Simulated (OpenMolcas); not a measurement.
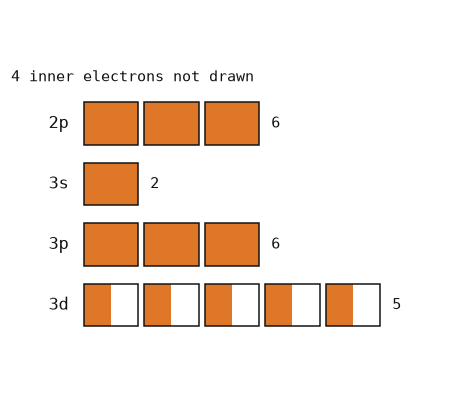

The outer shells of the leading configuration of the lowest level: a box for each of the 2l + 1 orbitals, shaded by the share of the shell that is filled, with the electron count at the right.

**Mn²⁺: multiconfigurational calculation (part 1 of 2)**

- system: Mn²⁺, among 6 point charges of −1 e at 1.78 Å, tetragonal octahedron (D4h), axial distortion 1.15, whose field is part of the energies.
- method: state-averaged CASSCF, active space 5 electrons in the shell 3d, basis ANO-RCC-VDZP, DKH2 scalar Hamiltonian, spin-orbit coupling by RASSI with atomic mean-field integrals (OpenMolcas)

Key numbers:

```
                                 quantity                      value
                                  outcome                  converged
      energy of the lowest spin-free term        −1160.02176 hartree
    energy of the lowest spin-orbit level        −1160.02183 hartree
largest spread among components of a term                   0.0 cm⁻¹
                                 hardware  1 CPU thread, shared host
                                wall time                       27 s
```

Remarks:

Without dynamic correlation the splittings between terms come out too large, often by 20 to 50 %. Caveats: point charges lack covalency, field too small at true ligand charges; small active space favours high spin, ground spin may be wrong.

Input file:
```
&GATEWAY
Coord
1

Mn 0.0 0.0 0.0
Basis=ANO-RCC-VDZP
Group=XYZ
NoMove
AngMom=0.0 0.0 0.0
AMFI
XField
3 Angstrom 0
1.780000 0.000000 0.000000 -1.000000
0.000000 1.780000 0.000000 -1.000000
0.000000 0.000000 2.047000 -1.000000
&SEWARD
&RASSCF
FileOrb=start.orb
Symmetry=1
Spin=6
nActEl=5 0 0
Inactive=3 6
Ras2=5 0
CIRoot=1 1 1
SDav=1
CIMx=300
Iter=120 100
PrWF=0.3
OrbListing=Nothing
MaxOrb=0
>>> COPY $Project.JobIph JOB001
&RASSCF
FileOrb=start.orb
Symmetry=1
Spin=4
nActEl=5 0 0
Inactive=3 6
Ras2=5 0
CIRoot=24 24 1
SDav=24
CIMx=300
Iter=120 100
PrWF=0.3
OrbListing=Nothing
MaxOrb=0
>>> COPY $Project.JobIph JOB002
&RASSCF
FileOrb=start.orb
Symmetry=1
Spin=2
nActEl=5 0 0
Inactive=3 6
Ras2=5 0
CIRoot=75 75 1
SDav=75
CIMx=300
Iter=120 100
PrWF=0.3
OrbListing=Nothing
MaxOrb=0
>>> COPY $Project.JobIph JOB003
&RASSI
NrOfJobIphs=3 1 24 75
1
1 2 3 4 5 6 7 8 9 10 11 12 13 14 15 16 17 18 19 20 21 22 23 24
1 2 3 4 5 6 7 8 9 10 11 12 13 14 15 16 17 18 19 20 21 22 23 24 25 26 27
28 29 30 31 32 33 34 35 36 37 38 39 40 41 42 43 44 45 46 47 48 49 50 51
52 53 54 55 56 57 58 59 60 61 62 63 64 65 66 67 68 69 70 71 72 73 74 75
IphNames
JOB001
JOB002
JOB003
EJob
SpinOrbit
DIPRint=1.0
SOCoupling=1000.0
Subsets=2
Property=9
'ANGMOM' 1 'ANGMOM' 2 'ANGMOM' 3 'MLTPL  1' 1 'MLTPL  1' 2 'MLTPL  1' 3
'AMFI' 1 'AMFI' 2 'AMFI' 3
SOProperty=3
'ANGMOM' 1 'ANGMOM' 2 'ANGMOM' 3
```

The file start.orb holds starting orbitals from an earlier step. A driver script formed the levels outside the program, from RASSI's spin-orbit matrix and the active-space energies, averaged over the components of each term or state.

Command:
```bash
OMP_NUM_THREADS=1 MOLCAS_MEM=1689 MOLCAS_PROJECT=a pymolcas a.inp > a.log  # once for each step of the input, in one work folder
```

Output (extracts):
```
--- SEWARD ---
Basis set label: MN.ANO-RCC...5S4P2D1F.

      Electronic valence basis set:
      ------------------
      Associated Effective Charge  25.000000 au
      Associated Actual Charge     25.000000 au
      Nuclear Model: Point charge

      Shell  nPrim  nBasis  Cartesian Spherical Contaminant
         s      21       5        X
         p      15       4        X
         d      10       2                 X
         f       6       1                 X
                  Relativistic Douglas-Kroll-Hess integrals:
                    - DKH order of Hamiltonian: 2
                    - DKH order of Properties : 0
                  Atomic mean-field integrals
--- RASSCF ---
Wave function specifications:
      -----------------------------

      Number of closed shell electrons          18
      Number of electrons in active shells       5
      Max number of holes in RAS1 space          0
      Max nr of electrons in RAS3 space          0
      Number of inactive orbitals                9
      Number of active orbitals                  5
      Number of secondary orbitals              20
      Spin quantum number                      2.5
      State symmetry                             1
Orbital specifications:
      -----------------------

      Symmetry species                           1   2
                                                ag  au
      Frozen orbitals                            0   0
      Inactive orbitals                          3   6
      Active orbitals                            5   0
      RAS1 orbitals                              0   0
      RAS2 orbitals                              5   0
      RAS3 orbitals                              0   0
      Secondary orbitals                         7  13
      Deleted orbitals                           0   0
      Number of basis functions                 15  19
      Number of CSFs                             1
      Number of root(s) required                 1
      Iter CI   SX   CI       RASSCF       Energy    max ROT     max BLB   max BLB  Level Ln srch  Step   QN
          iter iter root      energy       change     param      element    value   shift minimum  type update
 Nr of preliminary CI iterations:   1
      Total energies have been shifted. Add                -1000.00 au
        1   1    7    1  -159.99848770    0.00E+00   7.69E-02    8  15 1  1.23E-01*  0.31   0.00    SX    NO
        2   1    7    1  -160.01670757   -1.82E-02*  2.47E-02    6  12 2  9.92E-02*  0.43   0.00    SX    NO
        3   1    7    1  -160.02068670   -3.98E-03*  1.44E-02    5  11 2 -3.42E-02*  0.37   0.00    SX    NO
        4   1    6    1  -160.02149753   -8.11E-04*  5.98E-03    6  12 2  1.99E-02*  0.40   0.00    SX    NO
        5   1    6    1  -160.02169873   -2.01E-04*  2.04E-03    4  10 2 -9.13E-03*  0.38   0.69    QN   YES
        6   1    5    1  -160.02175902   -6.03E-05*  1.16E-03    6   9 1 -6.53E-04*  0.39   1.05    QN   YES
        7   1    5    1  -160.02176099   -1.97E-06*  8.71E-04    6   9 1 -3.24E-04*  0.39   1.75    LS   YES
        8   1    5    1  -160.02176143   -4.44E-07* -1.98E-04    6  12 2  3.00E-04*  0.39   1.00    QN   YES
        9   1    4    1  -160.02176156   -1.21E-07* -6.29E-05    8  15 1 -6.20E-05   0.39   1.21    QN   YES
       10   1    4    1  -160.02176156   -8.52E-09  -1.21E-05    7  14 1  1.30E-05   0.39   1.20    QN   YES
      Convergence after 10 iterations
       11   1    4    1  -160.02176156   -6.59E-10  -1.21E-05    7  14 1  3.56E-06   0.39   1.20    QN   YES
      Natural orbitals and occupation numbers for root  1
      sym 1:   1.000000   1.000000   1.000000   1.000000   1.000000
::    RASSCF root number  1 Total energy:  -1160.02176156
--- RASSCF ---
Wave function specifications:
      -----------------------------

      Number of closed shell electrons          18
      Number of electrons in active shells       5
      Max number of holes in RAS1 space          0
      Max nr of electrons in RAS3 space          0
      Number of inactive orbitals                9
      Number of active orbitals                  5
      Number of secondary orbitals              20
      Spin quantum number                      1.5
      State symmetry                             1
Orbital specifications:
      -----------------------

      Symmetry species                           1   2
                                                ag  au
      Frozen orbitals                            0   0
      Inactive orbitals                          3   6
      Active orbitals                            5   0
      RAS1 orbitals                              0   0
      RAS2 orbitals                              5   0
      RAS3 orbitals                              0   0
      Secondary orbitals                         7  13
      Deleted orbitals                           0   0
      Number of basis functions                 15  19
      Number of CSFs                            24
      Number of root(s) required                24
      Iter CI   SX   CI       RASSCF       Energy    max ROT     max BLB   max BLB  Level Ln srch  Step   QN
          iter iter root      energy       change     param      element    value   shift minimum  type update
 Nr of preliminary CI iterations:   1
      Total energies have been shifted. Add                -1000.00 au
        1   1    5    0  -159.83748827    0.00E+00  -1.56E-02    8  15 1 -2.47E-02*  0.38   0.00    SX    NO
        2   1    7    0  -159.83883942   -1.35E-03* -3.76E-03    5  11 2 -2.47E-02*  0.35   0.00    SX    NO
        3   1    6    0  -159.83903780   -1.98E-04* -3.08E-03    4  12 2  6.53E-03*  0.36   0.00    SX    NO
        4   1    6    0  -159.83908108   -4.33E-05* -1.30E-03    6  10 2 -5.07E-03*  0.36   0.00    SX    NO
        5   1    6    0  -159.83909192   -1.08E-05* -4.93E-04    4  12 2  2.21E-03*  0.36   0.66    QN   YES
        6   1    5    0  -159.83909589   -3.97E-06* -2.02E-04    6   9 1 -1.09E-04*  0.36   1.02    QN   YES
        7   1    5    0  -159.83909594   -4.92E-08* -1.90E-04    6   9 1 -6.08E-05   0.36   1.94    LS   YES
        8   1    5    0  -159.83909595   -1.51E-08* -4.34E-05    4  11 1  3.39E-05   0.36   1.00    QN   YES
        9   1    4    0  -159.83909596   -4.09E-09  -1.98E-05    4   9 2 -1.23E-05   0.36   1.36    QN   YES
      Convergence after  9 iterations
       10   1    4    0  -159.83909596   -4.68E-10  -1.98E-05    4  12 2  3.08E-06   0.36   1.36    QN   YES
      Natural orbitals and occupation numbers for root  1
      sym 1:   1.838648   1.000000   1.000000   1.000000   0.161352
      Natural orbitals and occupation numbers for root  2
      sym 1:   1.046051   1.234730   0.724448   1.502785   0.491985
      Natural orbitals and occupation numbers for root  3
      sym 1:   1.046051   1.502785   0.491985   1.234730   0.724448
::    RASSCF root number  1 Total energy:  -1159.88965626
::    RASSCF root number  2 Total energy:  -1159.88834730
::    RASSCF root number  3 Total energy:  -1159.88834730
::    RASSCF root number  4 Total energy:  -1159.88102839
::    RASSCF root number  5 Total energy:  -1159.88102839
::    RASSCF root number  6 Total energy:  -1159.87919292
::    RASSCF root number  7 Total energy:  -1159.87855991
::    RASSCF root number  8 Total energy:  -1159.87773671
::    RASSCF root number  9 Total energy:  -1159.87684180
::    RASSCF root number 10 Total energy:  -1159.85426474
::    RASSCF root number 11 Total energy:  -1159.85426474
::    RASSCF root number 12 Total energy:  -1159.84494019
::    RASSCF root number 13 Total energy:  -1159.84350111
::    RASSCF root number 14 Total energy:  -1159.84288908
::    RASSCF root number 15 Total energy:  -1159.84177174
::    RASSCF root number 16 Total energy:  -1159.84177174
::    RASSCF root number 17 Total energy:  -1159.84142962
::    RASSCF root number 18 Total energy:  -1159.78156852
::    RASSCF root number 19 Total energy:  -1159.78156852
::    RASSCF root number 20 Total energy:  -1159.78146816
::    RASSCF root number 21 Total energy:  -1159.78018752
::    RASSCF root number 22 Total energy:  -1159.77090476
::    RASSCF root number 23 Total energy:  -1159.76851678
::    RASSCF root number 24 Total energy:  -1159.76851678
--- RASSCF ---
Wave function specifications:
      -----------------------------

      Number of closed shell electrons          18
      Number of electrons in active shells       5
      Max number of holes in RAS1 space          0
      Max nr of electrons in RAS3 space          0
      Number of inactive orbitals                9
      Number of active orbitals                  5
      Number of secondary orbitals              20
      Spin quantum number                      0.5
      State symmetry                             1
Orbital specifications:
      -----------------------

      Symmetry species                           1   2
                                                ag  au
      Frozen orbitals                            0   0
      Inactive orbitals                          3   6
      Active orbitals                            5   0
      RAS1 orbitals                              0   0
      RAS2 orbitals                              5   0
      RAS3 orbitals                              0   0
      Secondary orbitals                         7  13
      Deleted orbitals                           0   0
      Number of basis functions                 15  19
      Number of CSFs                            75
      Number of root(s) required                75
      Iter CI   SX   CI       RASSCF       Energy    max ROT     max BLB   max BLB  Level Ln srch  Step   QN
          iter iter root      energy       change     param      element    value   shift minimum  type update
 Nr of preliminary CI iterations:   1
      Total energies have been shifted. Add                -1000.00 au
        1   1    6    0  -159.73045358    0.00E+00  -9.25E-03    4  11 1 -1.35E-02*  0.35   0.00    SX    NO
        2   1    6    0  -159.73092172   -4.68E-04* -2.50E-03    6  10 2 -1.50E-02*  0.33   0.00    SX    NO
        3   1    6    0  -159.73099530   -7.36E-05*  2.01E-03    4  12 2  4.46E-03*  0.34   0.00    SX    NO
        4   1    6    0  -159.73101311   -1.78E-05* -9.04E-04    6  10 2 -3.38E-03*  0.34   0.00    SX    NO
        5   1    6    0  -159.73101807   -4.96E-06* -3.49E-04    4  12 2  1.60E-03*  0.34   0.65    QN   YES
        6   1    5    0  -159.73102011   -2.04E-06* -1.19E-04    6   9 1 -6.02E-05   0.34   1.02    QN   YES
        7   1    5    0  -159.73102015   -3.31E-08* -1.41E-04    6   9 1 -3.51E-05   0.34   2.18    LS   YES
        8   1    4    0  -159.73102016   -1.37E-08* -2.02E-05    4  11 1  2.87E-05   0.34   1.00    QN   YES
        9   1    4    0  -159.73102016   -2.62E-09  -6.12E-06    4   9 2 -8.06E-06   0.34   1.25    QN   YES
      Convergence after  9 iterations
       10   1    4    0  -159.73102016   -1.83E-10  -6.12E-06    4  12 2  2.35E-06   0.34   1.25    QN   YES
      Natural orbitals and occupation numbers for root  1
      sym 1:   1.071708   1.701208   0.294457   1.701208   0.231419
      Natural orbitals and occupation numbers for root  2
      sym 1:   1.665019   1.622174   0.236051   1.039719   0.437037
      Natural orbitals and occupation numbers for root  3
      sym 1:   1.622174   1.039719   0.236051   1.665019   0.437037
::    RASSCF root number  1 Total energy:  -1159.83291417
::    RASSCF root number  2 Total energy:  -1159.83037053
::    RASSCF root number  3 Total energy:  -1159.83037053
::    RASSCF root number  4 Total energy:  -1159.82542169
::    RASSCF root number  5 Total energy:  -1159.82496524
::    RASSCF root number  6 Total energy:  -1159.82329880
::    RASSCF root number  7 Total energy:  -1159.82316783
::    RASSCF root number  8 Total energy:  -1159.82316783
::    RASSCF root number  9 Total energy:  -1159.82093443
::    RASSCF root number 10 Total energy:  -1159.82093443
::    RASSCF root number 11 Total energy:  -1159.82031180
::    RASSCF root number 12 Total energy:  -1159.81975604
::    RASSCF root number 13 Total energy:  -1159.81669840
::    RASSCF root number 14 Total energy:  -1159.80429043
::    RASSCF root number 15 Total energy:  -1159.80227090
::    RASSCF root number 16 Total energy:  -1159.80227090
::    RASSCF root number 17 Total energy:  -1159.79669430
::    RASSCF root number 18 Total energy:  -1159.79588739
::    RASSCF root number 19 Total energy:  -1159.79015448
::    RASSCF root number 20 Total energy:  -1159.79015448
::    RASSCF root number 21 Total energy:  -1159.78757628
::    RASSCF root number 22 Total energy:  -1159.78520980
::    RASSCF root number 23 Total energy:  -1159.78520980
::    RASSCF root number 24 Total energy:  -1159.77978379
::    RASSCF root number 25 Total energy:  -1159.77719542
::    RASSCF root number 26 Total energy:  -1159.77493433
::    RASSCF root number 27 Total energy:  -1159.77493433
::    RASSCF root number 28 Total energy:  -1159.77446230
::    RASSCF root number 29 Total energy:  -1159.77345236
::    RASSCF root number 30 Total energy:  -1159.76960476
```

(Continued in part 2.)
